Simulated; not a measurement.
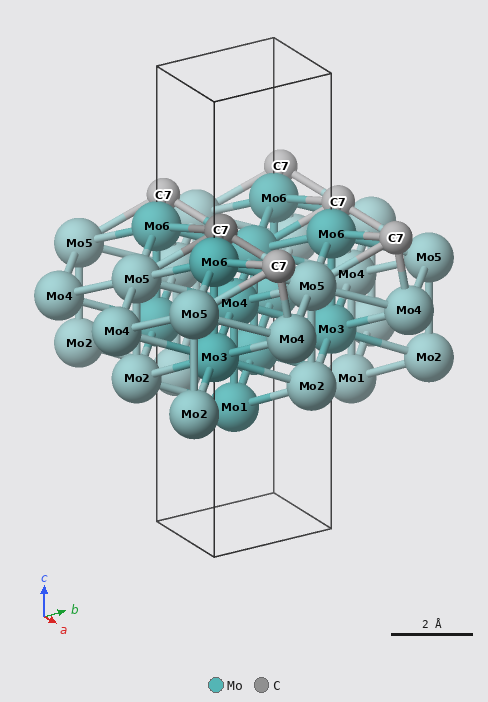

**Figure 1.** The input geometry (ball-and-stick view of the cell of the calculation, with the vacuum cut short, seen slightly off an axis; neighbours outside the cell are drawn fainter; atoms are numbered from 1 in the order of the input). An atom can appear more than once, as a periodic image.

## Mo6C: geometry relaxation (part 1 of 2)

- system: Mo6C (slab, 7 atoms in the cell)
- method: DFT PBEsol, scalar-relativistic, plane waves, PAW, PAW set soft_1, no spin polarisation

The structure derives from an entry of the Crystallography Open Database. The input holds or restrains some coordinates. Forces given for the steps count only the free coordinates. Figures and captions count atoms from 1; the log counts them from 0 in places.

Input file:
```yaml
crystal:
  lattice:
    - [4.4256825775, 0.0, 0.0]
    - [-2.2128412887, 3.8327535412, 0.0]
    - [0.0, 0.0, 19.7247696083]
  atoms:
    - { symbol: Mo, position: [0.6666666667, 0.3333333333, 0.2027907083] }
    - { symbol: Mo, position: [0.3333333333, 0.6666666667, 0.2485904155] }
    - { symbol: Mo, position: [0.0, 0.0, 0.2943901228] }
    - { symbol: Mo, position: [0.6666666667, 0.3333333333, 0.3368101117] }
    - { symbol: Mo, position: [0.3333333333, 0.6666666667, 0.3772266205] }
    - { symbol: Mo, position: [0.0, 0.0, 0.4169767136] }
    - { symbol: C, position: [0.6666666667, 0.2222222222, 0.4342139238] }
basis:
  ecutwfc: 420
kpoints:
  mp_grid: { grid: [6, 6, 1] }
hamiltonian:
  xc: pbesol
  pseudopotentials: { kind: paw, paw: { folder: soft_1 } }
scf:
  occupations: { method: gaussian, width: 0.1 }
output:
  forces: true
  eigenvalues: true
  write_density: true
  write_potential: true
  elf: true
  volumetric_format: npy
relax:
  adjacent_minimum: "off"
  f_tol: 0.025
  max_steps: 16
  constraints: [{ sites: [0, 1, 2, 3, 4, 5] }, { sites: [6], fix: xy }]
efield:
  axis: 3
  dipole_correction: true
  ramp_width: 0.04
```

Run as:
```bash
dft run input.yaml --threads 1 --pin off --max-ram 3072MiB --backend cpu --events-out ev --progress --plain --runs-dir out
```

What the program printed:
```
Warning: [file] the record states the generating functional pbe (its physics header spells it `PBE`), which answers neither for hamiltonian.xc's functional nor for the pbesol family's — results may be inconsistent (PPs are generated against a specific XC)
Warning: [file] the record states the generating functional pbe (its physics header spells it `PBE`), which answers neither for hamiltonian.xc's functional nor for the pbesol family's — results may be inconsistent (PPs are generated against a specific XC)
Engine: dft, x86_64-unknown-linux-gnu
Pseudopotentials: kind: paw
Pseudopotential: Mo, paw, valence charge 14, recommended cutoff 420 eV (normal), [file]
Pseudopotential: C, paw, valence charge 4, recommended cutoff 420 eV (normal), [file]
Functional definition: PBEsol
  exchange = pbesol_x
  correlation = pbesol_c
Crystal: 7 atoms, lattice volume = 334.582 Å³
Basis set: ecut = 420 eV, 6635 PW (Γ), exchange–correlation on 60×60×270 points (8 copies of the dense FFT grid, shifted against one another)
Bands: 53, of which v1, the nominal top of the filled ones, is band 44 counted from 1 (43 counted from 0)
Symmetry: 1 space group operations
Space group: P1 (ITA 1), of the structure as read, at distance tolerance 6.9e-5 Å
k-points: 20 of 36 (time reversal used)
Non-local potential: Mo, projectors of the file, l = 0: 3, l = 1: 2, l = 2: 2, l = 3: 1
Non-local potential: C, projectors of the file, l = 0: 2, l = 1: 2, l = 2: 1
PAW form: soft (Blöchl's): semilocal exchange-correlation on the pseudo side does not see the compensation charge
PAW frozen core: Mo, regenerated for the run's functional, and the local potential with it (the file was generated under x = pbe(κ = 0.804, μ = 0.2195149727645171), c = pbe(β = 0.06672455060314922))
PAW frozen core: C, regenerated for the run's functional, and the local potential with it (the file was generated under x = pbe(κ = 0.804, μ = 0.2195149727645171), c = pbe(β = 0.06672455060314922))
PAW one-centre angular grid: Mo, 590 points (default); XC on 64 Gauss nodes
PAW one-centre angular grid: C, 110 points (default); XC on 64 Gauss nodes
Initial density: superposition of atomic densities (neutral atoms: chi_scale 0, normalization atom)
Initial wavefunctions: pseudopotential atomic-orbital guess
Functional: x = pbesol(κ = 0.804, μ = 0.12345679012345678), c = pbesol(β = 0.046)
SCF iter   1: F=—  HF=-29631.218213 eV  |F-HF|=—  |Δ(HF+E_count)|=         —  Δρ=7.11e-2  dr2=4.89e1  ethr=3.10e-3  p=0.000 e·Å  D=2.17e-6 V/Å  ΔV_dip=-0.00 eV  dr2_dipole=5.31e0  V_vac-E_F(+/−)=6.25/6.25 eV  ⟨swp⟩=9.8  Hψ=5379  notcnv=0
efield: sawtooth ramp at fractional position 0.7985 (placed from the atoms, in the widest stretch of the axis that holds none; the zero of the levels goes with the place), width 0.0400; the density the first Hamiltonian is built on has a dipole p = 0.000 e·Å; the dipole correction subtracts the counter field D = 2.17e-6 V/Å, which shifts the + side's vacuum level by -0.00 eV against the − side's; the planar-averaged density in the ramp window peaks in size at 2.7e-6 e/Å³
preconditioner: auto → LDOS  [metal: Δε(μ)=0.034 eV  Ē_g=5.043 eV  σ=0.100 eV  W_gap=0.19  n_scr=66 (ndim 8)  ℏωp=12.8 eV  f_vac=0.596  D(μ)=4.94/eV (n_scr^D=10)  β→1.0]
SCF iter   2: F=—  HF=-29630.789595 eV  |F-HF|=—  |Δ(HF+E_count)|=   4.29e-1  Δρ=7.02e-2  dr2=7.87e1  ethr=3.10e-3  p=-0.268 e·Å  D=-1.45e-1 V/Å  ΔV_dip=2.85 eV  dr2_dipole=1.56e1  V_vac-E_F(+/−)=4.56/1.70 eV  ⟨swp⟩=5.2  Hψ=2994  notcnv=0  defer=41
SCF iter   3: F=—  HF=-29623.452099 eV  |F-HF|=—  |Δ(HF+E_count)|=    7.34e0  Δρ=9.72e-3  dr2=7.55e-1  ethr=3.10e-3  p=-0.061 e·Å  D=-3.32e-2 V/Å  ΔV_dip=0.66 eV  dr2_dipole=8.27e-2  V_vac-E_F(+/−)=5.00/4.34 eV  ⟨swp⟩=4.5  Hψ=2880  notcnv=0  defer=45
SCF iter   4: F=—  HF=-29623.364513 eV  |F-HF|=—  |Δ(HF+E_count)|=   8.76e-2  Δρ=3.37e-3  dr2=5.85e-2  ethr=8.58e-4  p=-0.094 e·Å  D=-5.08e-2 V/Å  ΔV_dip=1.00 eV  dr2_dipole=9.05e-4  V_vac-E_F(+/−)=4.91/3.91 eV  ⟨swp⟩=2.4  Hψ=1704  notcnv=0  defer=43
SCF iter   5: F=—  HF=-29623.357797 eV  |F-HF|=—  |Δ(HF+E_count)|=   6.72e-3  Δρ=1.35e-3  dr2=1.19e-2  ethr=6.65e-5  p=-0.101 e·Å  D=-5.47e-2 V/Å  ΔV_dip=1.08 eV  dr2_dipole=1.44e-4  V_vac-E_F(+/−)=4.82/3.74 eV  ⟨swp⟩=3.4  Hψ=2400  notcnv=0  defer=43
SCF iter   6: F=—  HF=-29623.357054 eV  |F-HF|=—  |Δ(HF+E_count)|=   7.44e-4  Δρ=5.05e-4  dr2=2.36e-3  ethr=1.35e-5  p=-0.104 e·Å  D=-5.64e-2 V/Å  ΔV_dip=1.11 eV  dr2_dipole=1.42e-4  V_vac-E_F(+/−)=4.81/3.70 eV  ⟨swp⟩=2.0  Hψ=1443  notcnv=0  defer=43
SCF iter   7: F=—  HF=-29623.357197 eV  |F-HF|=—  |Δ(HF+E_count)|=   1.43e-4  Δρ=2.15e-4  dr2=4.03e-4  ethr=2.69e-6  p=-0.106 e·Å  D=-5.74e-2 V/Å  ΔV_dip=1.13 eV  dr2_dipole=3.30e-5  V_vac-E_F(+/−)=4.80/3.67 eV  ⟨swp⟩=2.0  Hψ=1346  notcnv=0  defer=43
SCF iter   8: F=—  HF=-29623.357200 eV  |F-HF|=—  |Δ(HF+E_count)|=   2.98e-6  Δρ=8.36e-5  dr2=1.56e-4  ethr=4.58e-7  p=-0.108 e·Å  D=-5.82e-2 V/Å  ΔV_dip=1.15 eV  dr2_dipole=4.59e-5  V_vac-E_F(+/−)=4.79/3.65 eV  ⟨swp⟩=2.3  Hψ=1423  notcnv=0  defer=43
SCF iter   9: F=—  HF=-29623.357200 eV  |F-HF|=—  |Δ(HF+E_count)|=   1.55e-7  Δρ=3.86e-5  dr2=2.10e-5  ethr=1.77e-7  p=-0.109 e·Å  D=-5.90e-2 V/Å  ΔV_dip=1.16 eV  dr2_dipole=2.34e-6  V_vac-E_F(+/−)=4.79/3.63 eV  ⟨swp⟩=2.0  Hψ=1210  notcnv=0  defer=43
SCF iter  10: F=-29623.357202 eV  HF=-29623.357201 eV  |F-HF|=8.91e-7  |Δ(HF+E_count)|=   1.10e-6  Δρ=1.25e-5  dr2=6.57e-7  ethr=1.78e-8  p=-0.110 e·Å  D=-5.94e-2 V/Å  ΔV_dip=1.17 eV  dr2_dipole=9.92e-8  V_vac-E_F(+/−)=4.79/3.62 eV  ⟨swp⟩=26.8  Hψ=11908  notcnv=0
SCF 1 converged in 10 iterations: F = -29623.357202 eV  dr2 = 6.57e-7
  Residual-converged pass: ⟨swp⟩=1.1  Hψ=1141  notcnv=0  max |occ|·‖R‖ = 7.0e-9 eV (tolerance 1.0e-8 eV)  dr2=6.57e-7  dr2_onsite=1.24e-8  max |Δocc| = 5.0e-10
  greatest PAW one-centre occupation: 0.999 electrons in one spin orbital (limit 2), on the Mo atom at site 3 (counted from 0), in its partial waves of l = 0
relax step   1: F+E_penalty+E_count = -29623.35720187 eV  Δ(F+E_penalty+E_count) = +0.000e0 eV  max|allowed force component| = 1.959e-1 eV/Å  Δτ_max = 0.0000 Å  (10 SCF iters, dr2 threshold 1.56e-5 eV, accepted)
Initial density: handed on by an earlier stage of this run
Initial wavefunctions: those handed on with the density
iter 1 solved again at ethr=6.96e-7 eV; its pass at ethr=3.10e-3 eV (dr2=6.12e-4 eV) is discarded
SCF iter   1: F=—  HF=-29623.358456 eV  |F-HF|=—  |Δ(HF+E_count)|=         —  Δρ=3.26e-4  dr2=6.45e-4  ethr=6.96e-7  p=-0.110 e·Å  D=-5.94e-2 V/Å  ΔV_dip=1.17 eV  dr2_dipole=6.55e-5  V_vac-E_F(+/−)=4.79/3.62 eV  ⟨swp⟩=2.0  Hψ=2956  notcnv=0
efield: sawtooth ramp at fractional position 0.7985 (handed on by an earlier solve), width 0.0400; the density the first Hamiltonian is built on has a dipole p = -0.110 e·Å; the dipole correction subtracts the counter field D = -5.94e-2 V/Å, which shifts the + side's vacuum level by +1.17 eV against the − side's; the planar-averaged density in the ramp window peaks in size at 3.0e-6 e/Å³
preconditioner: auto → LDOS  [metal: Δε(μ)=0.018 eV  Ē_g=4.230 eV  σ=0.100 eV  W_gap=0.10  n_scr=66 (ndim 8)  ℏωp=12.8 eV  f_vac=0.608  D(μ)=5.54/eV (n_scr^D=28)  β→1.0]
SCF iter   2: F=—  HF=-29623.358394 eV  |F-HF|=—  |Δ(HF+E_count)|=   6.26e-5  Δρ=2.68e-4  dr2=5.14e-4  ethr=6.96e-7  p=-0.112 e·Å  D=-6.08e-2 V/Å  ΔV_dip=1.20 eV  dr2_dipole=7.04e-7  V_vac-E_F(+/−)=4.82/3.62 eV  ⟨swp⟩=2.8  Hψ=1881  notcnv=0
SCF iter   3: F=—  HF=-29623.358295 eV  |F-HF|=—  |Δ(HF+E_count)|=   9.84e-5  Δρ=4.63e-5  dr2=1.64e-5  ethr=5.84e-7  p=-0.112 e·Å  D=-6.05e-2 V/Å  ΔV_dip=1.19 eV  dr2_dipole=2.22e-7  V_vac-E_F(+/−)=4.81/3.62 eV  ⟨swp⟩=2.1  Hψ=1566  notcnv=0
SCF iter   4: F=-29623.358293 eV  HF=-29623.358292 eV  |F-HF|=6.07e-8  |Δ(HF+E_count)|=   2.78e-6  Δρ=1.02e-5  dr2=4.23e-7  ethr=2.73e-9  p=-0.112 e·Å  D=-6.05e-2 V/Å  ΔV_dip=1.19 eV  dr2_dipole=5.29e-8  V_vac-E_F(+/−)=4.81/3.62 eV  ⟨swp⟩=17.3  Hψ=10983  notcnv=0
SCF 2 converged in 4 iterations: F = -29623.358293 eV  dr2 = 4.23e-7
relax step   2: F+E_penalty+E_count = -29623.35829254 eV  Δ(F+E_penalty+E_count) = -1.091e-3 eV  max|allowed force component| = 6.071e-2 eV/Å  Δτ_max = 0.0085 Å  (4 SCF iters, dr2 threshold 2.40e-6 eV, accepted)
SCF iter   1: F=—  HF=-29623.358026 eV  |F-HF|=—  |Δ(HF+E_count)|=         —  Δρ=1.51e-4  dr2=1.33e-4  ethr=1.52e-6  p=-0.112 e·Å  D=-6.05e-2 V/Å  ΔV_dip=1.19 eV  dr2_dipole=1.36e-5  V_vac-E_F(+/−)=4.81/3.62 eV  ⟨swp⟩=2.0  Hψ=1779  notcnv=0
efield: sawtooth ramp at fractional position 0.7985 (handed on by an earlier solve), width 0.0400; the density the first Hamiltonian is built on has a dipole p = -0.112 e·Å; the dipole correction subtracts the counter field D = -6.05e-2 V/Å, which shifts the + side's vacuum level by +1.19 eV against the − side's; the planar-averaged density in the ramp window peaks in size at 3.0e-6 e/Å³
preconditioner: auto → LDOS  [metal: Δε(μ)=0.018 eV  Ē_g=4.229 eV  σ=0.100 eV  W_gap=0.10  n_scr=66 (ndim 8)  ℏωp=12.8 eV  f_vac=0.608  D(μ)=5.54/eV (n_scr^D=28)  β→1.0]
SCF iter   2: F=—  HF=-29623.358015 eV  |F-HF|=—  |Δ(HF+E_count)|=   1.12e-5  Δρ=1.20e-4  dr2=1.00e-4  ethr=1.51e-7  p=-0.113 e·Å  D=-6.12e-2 V/Å  ΔV_dip=1.21 eV  dr2_dipole=1.26e-7  V_vac-E_F(+/−)=4.82/3.62 eV  ⟨swp⟩=3.1  Hψ=2123  notcnv=0
SCF iter   3: F=—  HF=-29623.357996 eV  |F-HF|=—  |Δ(HF+E_count)|=   1.89e-5  Δρ=2.01e-5  dr2=3.05e-6  ethr=1.14e-7  p=-0.113 e·Å  D=-6.10e-2 V/Å  ΔV_dip=1.20 eV  dr2_dipole=7.66e-8  V_vac-E_F(+/−)=4.82/3.62 eV  ⟨swp⟩=2.0  Hψ=1472  notcnv=0
SCF iter   4: F=—  HF=-29623.358411 eV  |F-HF|=—  |Δ(HF+E_count)|=   4.15e-4  Δρ=4.84e-6  dr2=9.67e-8  ethr=1.14e-10  p=-0.113 e·Å  D=-6.10e-2 V/Å  ΔV_dip=1.20 eV  dr2_dipole=1.40e-8  V_vac-E_F(+/−)=4.82/3.62 eV  ⟨swp⟩=14.9  Hψ=10289  notcnv=0
SCF iter   5: F=-29623.358411 eV  HF=-29623.358411 eV  |F-HF|=7.44e-9  |Δ(HF+E_count)|=   8.42e-8  Δρ=1.81e-6  dr2=1.91e-8  ethr=1.10e-10  p=-0.113 e·Å  D=-6.10e-2 V/Å  ΔV_dip=1.20 eV  dr2_dipole=3.40e-11  V_vac-E_F(+/−)=4.82/3.62 eV  ⟨swp⟩=8.4  Hψ=8136  notcnv=0
SCF 3 converged in 5 iterations: F = -29623.358411 eV  dr2 = 1.91e-8
relax step   3: F+E_penalty+E_count = -29623.35841109 eV  Δ(F+E_penalty+E_count) = -1.185e-4 eV  max|allowed force component| = 3.640e-4 eV/Å  Δτ_max = 0.0039 Å  (5 SCF iters, accepted)
```

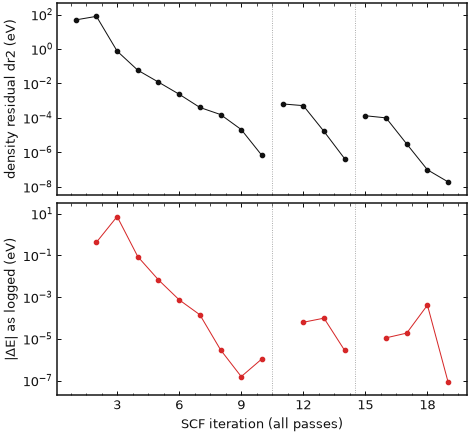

**Figure 2.** Convergence of the self-consistent field: density residual dr2 and size of the energy change against the SCF iteration. The dotted lines part the SCF passes of the relaxation: geometry steps, rejected trials and re-solves on a re-selected basis. The passes take 10, 4 and 5 iterations.

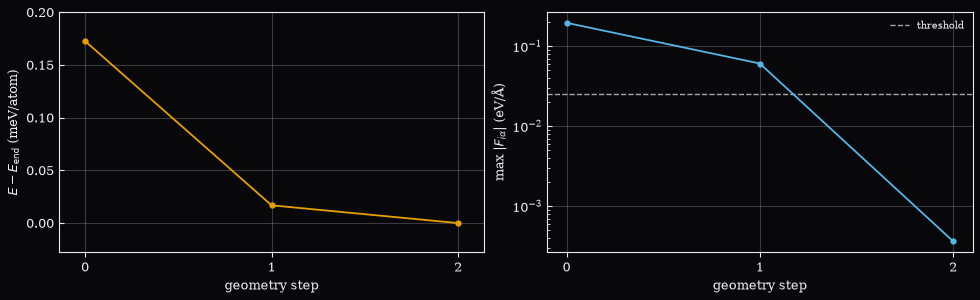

**Figure 3.** Progress of the restrained relaxation, step by step (the first geometry is step 0 here and step 1 in the log). The energy falls by 0.2 meV per atom in 2 geometry steps. The largest force component goes from 0.2 to 0.00036 eV/Å. The largest move is that of C7, 0.012 Å. Mo stays in place. The cell stays as it was. Distances before and after: Mo4–C7 1.983 → 1.995 Å, Mo5–C7 2.420 → 2.426 Å. (Atoms are counted from 1 in the order of the input.)

Timing: the PBEsol relaxation behind this (7 atoms in its input) took 2.1 min of wall time on one thread of Intel Xeon Platinum 8259CL (Skylake/Cascade Lake), with a peak memory of 0.68 GiB. The host was shared, and the program was a development build.
